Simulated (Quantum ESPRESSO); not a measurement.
**Bands by layer and vacuum level of the (100) face of wurtzite ZnO (28-atom slab)**

Aim: the bands that angle-resolved photoemission would see on the (100) face of wurtzite ZnO (28-atom slab), and the vacuum level.

From the literature, measured:
- Band energy, valence band maximum against Fermi level, without pump: -3.2 eV (photoelectron spectroscopy; n-type single crystal, Ar sputtered and annealed in ultrahigh vacuum; 100 K; referenced to the Fermi level of an n-doped sample, so it depends on doping and surface band bending; not the band gap). “Ultrafast generation and decay of a surface metal”, 2021, pmc:7881126.
- Work function, pristine mixed-terminated surface: 4.5 eV (laser photoelectron spectroscopy, secondary electron cutoff; hydrothermal single crystal, sputtered and annealed in UHV; Freshly annealed surface; illumination lowers the work function by a few 10 meV). “Local Aspects of Hydrogen-Induced Metallization of the ZnO(10\mathbf\overline10) Surface”, 2015, arxiv:1502.04869.

Method: DFT, PBEsol, plane waves, ultrasoft GBRV pseudopotentials, scalar-relativistic, in Quantum ESPRESSO 7.5.

### 1. The starting structure

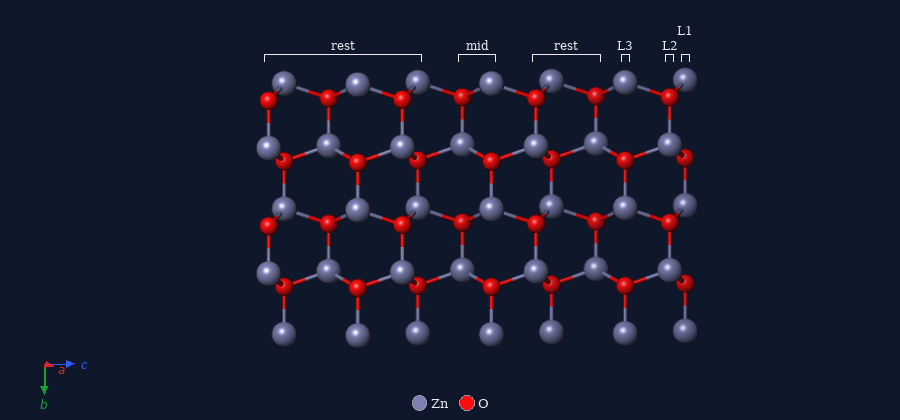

The starting structure, seen from the side, with the c axis across the page (zinc blue, oxygen red). 1×2×1 cells are drawn. Some periodic images of atoms are drawn too.

The cell holds 28 atoms: 14 Zn and 14 O. Its edges and angles: a = 3.249 Å, b = 5.206 Å, c = 31.822 Å, α = 90.0°, β = 90.0°, γ = 90.0°. It derives from ZnO. How the cell was made: stoichiometric; both faces alike; atoms in the cell: 28. Regions: L1, 2 atoms (1 Zn and 1 O); L2, 2 atoms (1 Zn and 1 O); L3, 2 atoms (1 Zn and 1 O); mid, 4 atoms (2 Zn and 2 O); rest, 18 atoms (9 Zn and 9 O). Vacuum lies along c.

### 2. Relaxation

Levels and vacuum steps follow bond lengths, so the atoms are relaxed first. 12 atoms are held to stand for the bulk.

relax.in reads:

```
&control
  calculation = 'relax'
  prefix = 'pes'
  outdir = './tmp'
  pseudo_dir = './pp'
  tprnfor = .true.
  nstep = 45
  forc_conv_thr = 0.00117
/
&system
  ibrav = 0
  nat = 28
  ntyp = 2
  ecutwfc = 40.0
  ecutrho = 200.0
  occupations = 'smearing'
  nbnd = 202
  smearing = 'fd'
  degauss = 0.00147
/
&electrons
  conv_thr = 1.7e-07
  mixing_beta = 0.3
  electron_maxstep = 120
  mixing_mode = 'local-TF'
/
&ions
/
ATOMIC_SPECIES
Zn 65.3800 zn_pbesol_v1.uspp.F.UPF
O 15.9990 o_pbesol_v1.2.uspp.F.UPF
CELL_PARAMETERS angstrom
 3.249308000 0.000000000 0.000000000
 0.000000000 5.205709000 0.000000000
 0.000000000 0.000000000 31.821894061
ATOMIC_POSITIONS crystal
Zn 0.250000000 0.000000000 0.780025665
O 0.250000000 0.620990000 0.780025665
Zn 0.750000000 0.500000000 0.750549279
O 0.750000000 0.120990000 0.750549279
Zn 0.750000000 0.000000000 0.691596507
O 0.750000000 0.620990000 0.691596507
Zn 0.250000000 0.500000000 0.662120122
O 0.250000000 0.120990000 0.662120122
O 0.250000000 0.620990000 0.603167350 0 0 0
Zn 0.250000000 0.000000000 0.603167350 0 0 0
Zn 0.750000000 0.500000000 0.573690964 0 0 0
O 0.750000000 0.120990000 0.573690964 0 0 0
Zn 0.750000000 0.000000000 0.514738193 0 0 0
O 0.750000000 0.620990000 0.514738193 0 0 0
Zn 0.250000000 0.500000000 0.485261807 0 0 0
O 0.250000000 0.120990000 0.485261807 0 0 0
Zn 0.250000000 0.000000000 0.426309036 0 0 0
O 0.250000000 0.620990000 0.426309036 0 0 0
Zn 0.750000000 0.500000000 0.396832650 0 0 0
O 0.750000000 0.120990000 0.396832650 0 0 0
Zn 0.750000000 0.000000000 0.337879878
O 0.750000000 0.620990000 0.337879878
Zn 0.250000000 0.500000000 0.308403493
O 0.250000000 0.120990000 0.308403493
Zn 0.250000000 0.000000000 0.249450721
O 0.250000000 0.620990000 0.249450721
Zn 0.750000000 0.500000000 0.219974335
O 0.750000000 0.120990000 0.219974335
K_POINTS automatic
6 4 1 0 0 0
```

Launch:

```console
> OMP_NUM_THREADS=1 mpirun -n 4 pw.x -nk 2 -in relax.in > relax.out
```

The program printed:

```text
Program PWSCF v.7.5 starts

     This program is part of the open-source Quantum ESPRESSO suite
     for quantum simulation of materials; please cite
         "P. Giannozzi et al., J. Phys.:Condens. Matter 21 395502 (2009);
         "P. Giannozzi et al., J. Phys.:Condens. Matter 29 465901 (2017);
         "P. Giannozzi et al., J. Chem. Phys. 152 154105 (2020);
          URL
     in publications or presentations arising from this work. More details at

     Parallel version (MPI & OpenMP), running on       4 processor cores
     Number of MPI processes:                 4
     Threads/MPI process:                     1

     MPI processes distributed on     1 nodes
     137361 MiB available memory on the printing compute node when the environment starts

     Current dimensions of program PWSCF are:
     Max number of different atomic species (ntypx) = 10
     Max number of k-points (npk) =  40000
     Max angular momentum in pseudopotentials (lmaxx) =  4
     Message from routine setup:
     using ibrav=0 with symmetry is DISCOURAGED, use correct ibrav instead

     K-points division:     npool     =       2
     R & G space division:  proc/nbgrp/npool/nimage =       2
     Subspace diagonalization in iterative solution of the eigenvalue problem:
     a serial algorithm will be used

     Parallelization info
     --------------------
     sticks:   dense  smooth     PW     G-vecs:    dense   smooth      PW
     Min         479     387    114                86679    62152   10195
     Max         480     388    115                86694    62153   10198
     Sum         959     775    229               173373   124305   20393

     Using Slab Decomposition

     bravais-lattice index     =            0
     lattice parameter (alat)  =       6.1403  a.u.
     unit-cell volume          =    3632.3977 (a.u.)^3
     number of atoms/cell      =           28
     number of atomic types    =            2
     number of electrons       =       364.00
     number of Kohn-Sham states=          202
     kinetic-energy cutoff     =      40.0000  Ry
     charge density cutoff     =     200.0000  Ry
     scf convergence threshold =      1.7E-07
     mixing beta               =       0.3000
     number of iterations used =            8  local-TF  mixing
     energy convergence thresh.=      1.0E-04
     force convergence thresh. =      1.2E-03
     Exchange-correlation= SLA  PW   PSX  PSC
                           (   1   4  10   8   0   0   0)
     nstep                     =           45

     celldm(1)=   6.140302  celldm(2)=   0.000000  celldm(3)=   0.000000
     celldm(4)=   0.000000  celldm(5)=   0.000000  celldm(6)=   0.000000

     crystal axes: (cart. coord. in units of alat)
               a(1) = (   1.000000   0.000000   0.000000 )
[...]
k =-0.5000-0.3121 0.0000 ( 15620 PWs)   bands (ev):

  -120.5427-120.5427-120.0059-120.0059-119.8901-119.8901-119.8697-119.8697
  -119.8557-119.8557-119.7924-119.7924-119.4452-119.4452 -75.0182 -75.0182
[...]
11.6032  11.6032

     the Fermi energy is     3.7604 ev

!    total energy              =   -6909.32321426 Ry
[...]
smearing contrib. (-TS)   =      -0.00000000 Ry
     internal energy E=F+TS    =   -6909.32321425 Ry

     The total energy is F=E-TS. E is the sum of the following terms:
     one-electron contribution =  -46590.95052598 Ry
     hartree contribution      =   23371.26596319 Ry
     xc contribution           =    -686.12650545 Ry
     ewald contribution        =   16996.48785399 Ry

     convergence has been achieved in  13 iterations

[...]
Forces acting on atoms (cartesian axes, Ry/au):

[...]
atom   27 type  1   force =     0.00000000   -0.02423633    0.03828756
     atom   28 type  2   force =     0.00000000    0.00443965    0.00461547

     Total force =     0.076412     Total SCF correction =     0.002203
     Energy error            =      1.3E-02 Ry
     Gradient error          =      3.8E-02 Ry/Bohr

     number of scf cycles    =   3
     number of bfgs steps    =   2

     energy             old  =   -6909.3102839274 Ry
     energy             new  =   -6909.3232142553 Ry

     CASE: energy            _new < energy            _old

     new trust radius        =       0.1196984955 bohr
     new conv_thr            =       0.0000000556 Ry

ATOMIC_POSITIONS (crystal)
[...]
Zn               0.7500000000        0.5000000000        0.3968326500    0   0   0
O                0.7500000000        0.1209900000        0.3968326500    0   0   0
[...]
Zn               0.7500000000        0.4820947355        0.2234032417
O                0.7500000000        0.1280448990        0.2204547179

     XML data file
     NEW-OLD atomic charge density approx. for the potential

     Check: negative core charge=   -0.000002

[...]
per-process dynamical memory:   309.3 Mb

     Self-consistent Calculation

[...]
total energy              =   -6909.33440795 Ry
     estimated scf accuracy    <       0.00000018 Ry

     iteration # 15     ecut=    40.00 Ry     beta= 0.30
     Davidson diagonalization with overlap
     ethr =  4.91E-11,  avg # of iterations =  2.0

     negative rho (up, down):  1.397E-03 0.000E+00

     total cpu time spent up to now is     3224.1 secs

     total energy              =   -6909.33440795 Ry
     estimated scf accuracy    <       0.00000012 Ry

     iteration # 16     ecut=    40.00 Ry     beta= 0.30
     Davidson diagonalization with overlap
     ethr =  3.20E-11,  avg # of iterations =  2.0

     negative rho (up, down):  1.377E-03 0.000E+00

     total cpu time spent up to now is     3266.1 secs

     End of self-consistent calculation

          k = 0.0000 0.0000 0.0000 ( 15511 PWs)   bands (ev):

  -120.4881-120.4881-120.0533-120.0533-119.9284-119.9284-119.9042-119.9041
  -119.8884-119.8884-119.8151-119.8151-119.5006-119.5006 -74.9738 -74.9738
[...]
-13.9613 -13.8974 -13.8388 -13.8275 -13.2852 -13.2852  -2.9208  -2.9126
    -2.8364  -2.8180  -2.8179  -2.7903  -2.7005  -2.6422  -2.6067  -2.5869
```

Elapsed: 72 min, on 4 MPI ranks of Intel Xeon at 2.70GHz, shared host.

The run was cut off at its time limit.

[end of part 1 of 5]

[Logs are printed without paths, hosts, clocks, repeated set-up lines and the standing remarks that a program may print on its own settings, such as how far it seeks lower states.]

[Hosts, paths, dates, database ids (printed as entryN), source tags and the programs' standing remarks are cut or masked in the printed files.]

[Maps of the electrostatic potential energy from the unnamed code leave out the sawtooth potential of an applied field or a dipole correction, so their vacuum need not be flat; work functions include it.]
